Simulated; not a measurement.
## YGa: an electron-density study

Space group Cmcm; not relaxed (largest force 0.5 eV/Å); the calculation finds a residual pressure of about −4 GPa at this fixed cell.

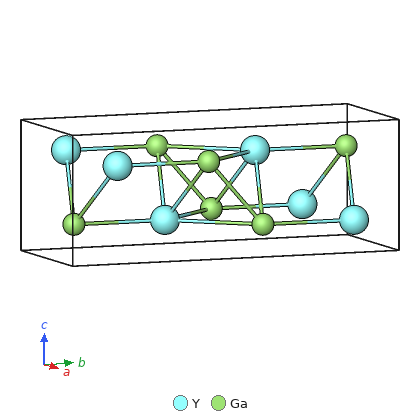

The conventional cell.

Input file:

```
crystal:
  lattice:
    - [0.0, 0.0, 4.073]
    - [-4.302, 0.0, 0.0]
    - [2.151, -5.43, 0.0]
  atoms:
    - { symbol: "Y", position: [0.25, 0.862, 0.724] }
    - { symbol: "Y", position: [0.75, 0.138, 0.276] }
    - { symbol: Ga, position: [0.25, 0.583, 0.166] }
    - { symbol: Ga, position: [0.75, 0.417, 0.834] }
basis:
  ecutwfc: 420
  fft_grid_basis: typed
kpoints:
  mp_grid: { grid: [8, 8, 8] }
hamiltonian:
  xc: lda
  pseudopotentials: { kind: paw }
scf:
  occupations: { method: gaussian, width: 0.05 }
output:
  forces: true
  stress: true
  eigenvalues: true
  bader: true
  write_density: true
  volumetric_format: npy
  elf: true
```

Command:

```sh
dft run input.yaml --threads 1 --pin off --max-ram 2560MiB --backend cpu --events-out ev --progress --plain --runs-dir out
```

The picture shows the conventional cell (a = 4.30 Å, b = 10.86 Å, c = 4.07 Å, α = 90.00°, β = 90.00°, γ = 90.00°).

The calculation used DFT LDA, scalar-relativistic, plane waves, PAW.

Core electrons are frozen (PAW), so the maps are meaningful between the atoms, not at the nuclei.

### 1. Bonding charge

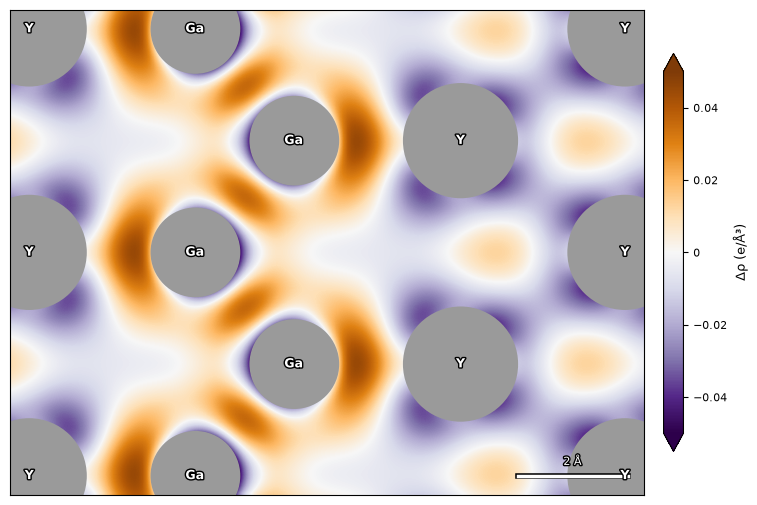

Deformation density (self-consistent density less superposed neutral spherical atoms): a map on the (100) plane of the conventional cell, with grey discs over the atomic cores. Cores are masked to 1.0 Å (Y) and 0.8 Å (Ga).

Question: Describe the bonding charge.

Answer: Ga–Ga (2.72 Å): Δρ is +0.04 e/Å³ at the midpoint.
- Ga–Y (3.02 Å): Δρ is +0.02 e/Å³ at the midpoint.
- Over the whole cell, outside the masked cores, the largest gain, 0.04 e/Å³, lies 1.1 Å from a gallium nucleus, and the largest loss lies at the edge of the masked cores of Y and Ga.
- In all about 0.20 e an atom is rearranged against the free atoms.
- Bader charges: Y +1.36 and Ga −1.36 e. Among metals such charges hang on how the charge between the atoms is shared out.

### 2. One group of states

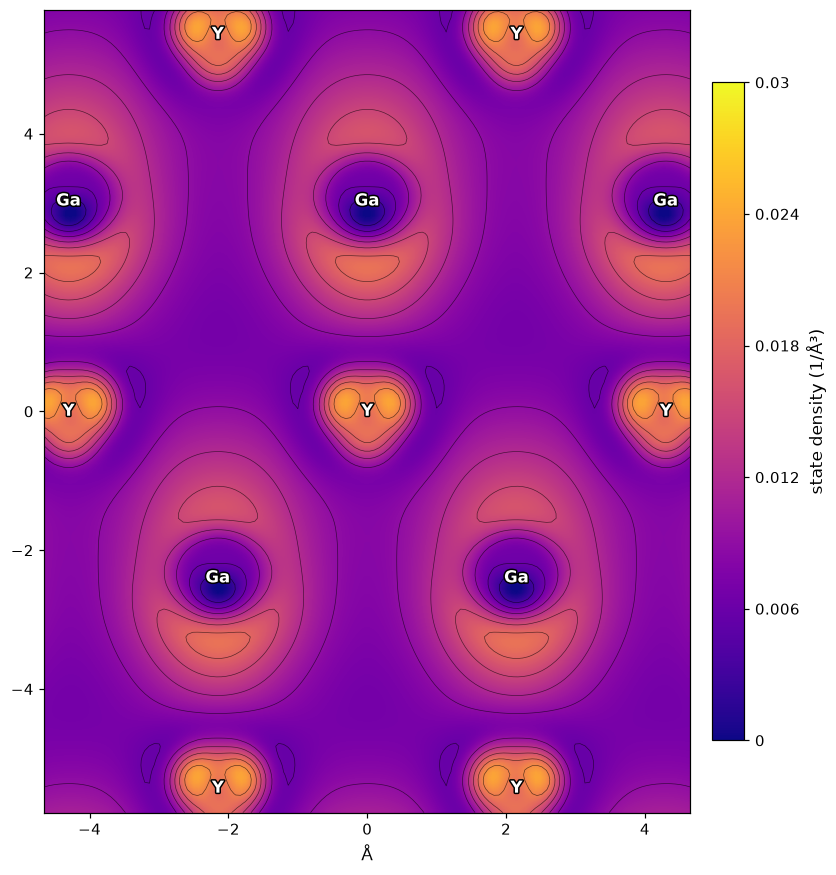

Density of the Kohn–Sham states from −2.3 to −1.1 eV about the Fermi level (the middle third of the occupied valence band), scaled to one electron a cell: a map on the (001) plane of the conventional cell.

Question: What is the character of these states?

Answer: Löwdin projections on the PAW files' atomic orbitals give Ga 4p (55 %), Y 4d (30 %) and Y 5s (10 %). At the bottom of an sp band the diffuse p orbitals of such a set take a share of s-like charge between the atoms, so the p share there is overstated. In space (atomic cells sized by Bader volumes) the density divides as Ga about 65 % and Y about 35 %.

### 3. Change of volume

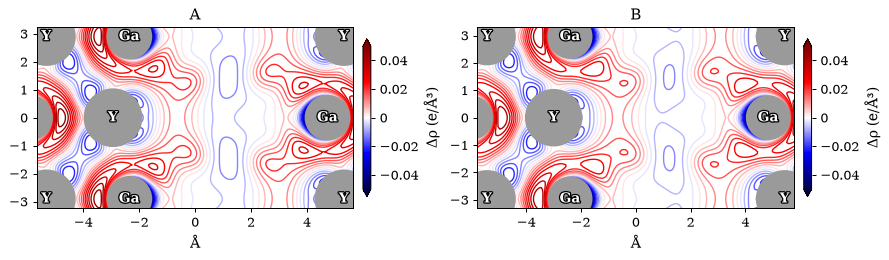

YGa: deformation density on the (101) plane of the conventional cell at two volumes, with the same fractional coordinates and one colour scale. Grey discs cover the cores. Panel A has 94 % of the volume of panel B.

Question: How do bonds, bonding charge and pressure respond to this change of volume?

Answer: From B to A, Ga–Y goes from 3.02 to 2.96 Å, and Δρ at its midpoint stays at +0.02 e/Å³.
The pressure is −4.2 GPa in B and 0.3 GPa in A.
The rearranged charge is 0.20 e an atom in B and 0.19 e in A.
The scaled cell isn't relaxed: forces reach 0.6 eV/Å.

### 4. Moving an atom

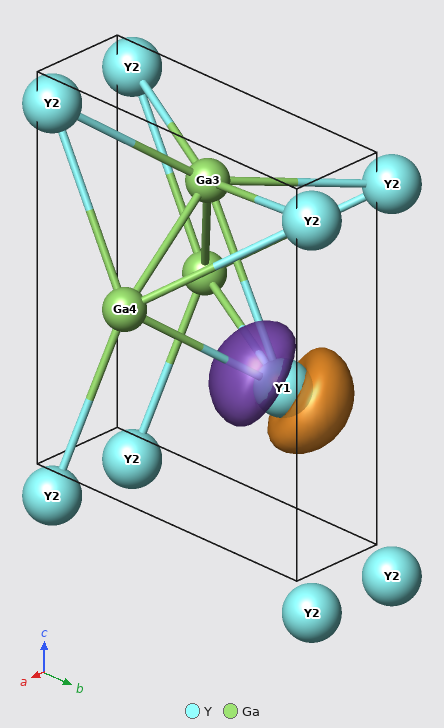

YGa: one atom of the 4-atom cell (and its periodic copies) was moved a little. Density after less density before, orange at +0.08 and purple at −0.08 e/Å³, seen slightly off an axis; cell a = 4.07 Å, b = 4.30 Å, c = 5.84 Å, α = 111.61°, β = 90.00°, γ = 90.00°. The lobes lie largely inside the PAW sphere, where the density is a smoothed one.

Not relaxed before the move (largest force 0.5 eV/Å).

Question: Which atom moved, and which way?

Answer: Y1 moved towards the orange lobe, down and to the right in the picture. In the run the shift was 0.05 Å roughly along [−1 2 0] in the axes of the cell drawn.

Question: How much does the computed force on the atom change?

Answer: The force on it changes by 0.20 eV/Å along the move, against it: a stiffness of about 4.1 eV/Å² for this sublattice shift.

### 5. Taking out a sublattice

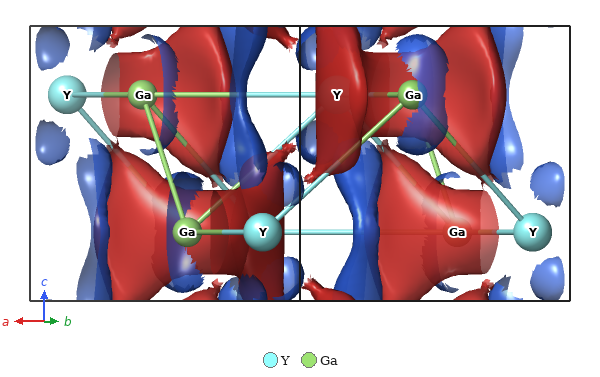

Density of the crystal less the densities of its Y sublattice and of the rest (Ga), each computed alone with the atoms in place (the rest without spin, the Y sublattice without): red surfaces at +0.03 and blue ones at −0.03 e/Å³, in the conventional cell seen along [110] (the regions close to the nuclei are left out). Cores are masked to 1.0 Å (Y) and 0.8 Å (Ga).

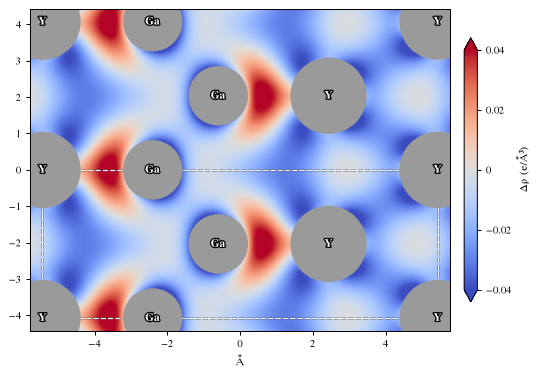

The same field as a map on the (100) plane of the conventional cell, with grey discs over the atomic cores.

Question: Which way does charge flow, and where does it go?

Answer: Over the whole cell, outside the masked cores, the largest gain, 0.05 e/Å³, lies 1.1 Å from a gallium nucleus, and the largest loss lies at the edge of the masked core of Y.
- About 0.4 e is rearranged for each Y atom.
- By Bader's partition Y carries +1.36 e, so it gives electrons to the rest. Among metals such charges hang on how the charge between the atoms is shared out.

Question: How much energy binds the Y sublattice to the rest, with both frozen?

Answer: E(crystal) − E(Y sublattice) − E(rest) is −3.6 eV for each Y atom (negative: bound). The references are the frozen sublattices, not the elements, so this isn't a formation energy. A moment in a sublattice run without spin would make it less negative.

### 6. Putting it together

The two pressures give a mean stiffness −ΔP/Δln V of about 72 GPa over this range, with the atoms held at their fractional positions.

Run times: 72 s (base cell), 28 s (state densities), 75 s (scaled cell), 2.6 min (moved atom), 40 s (the rest) and 33 s (sublattice Y), on 1 thread of Arm Neoverse N1, with other jobs on the host.
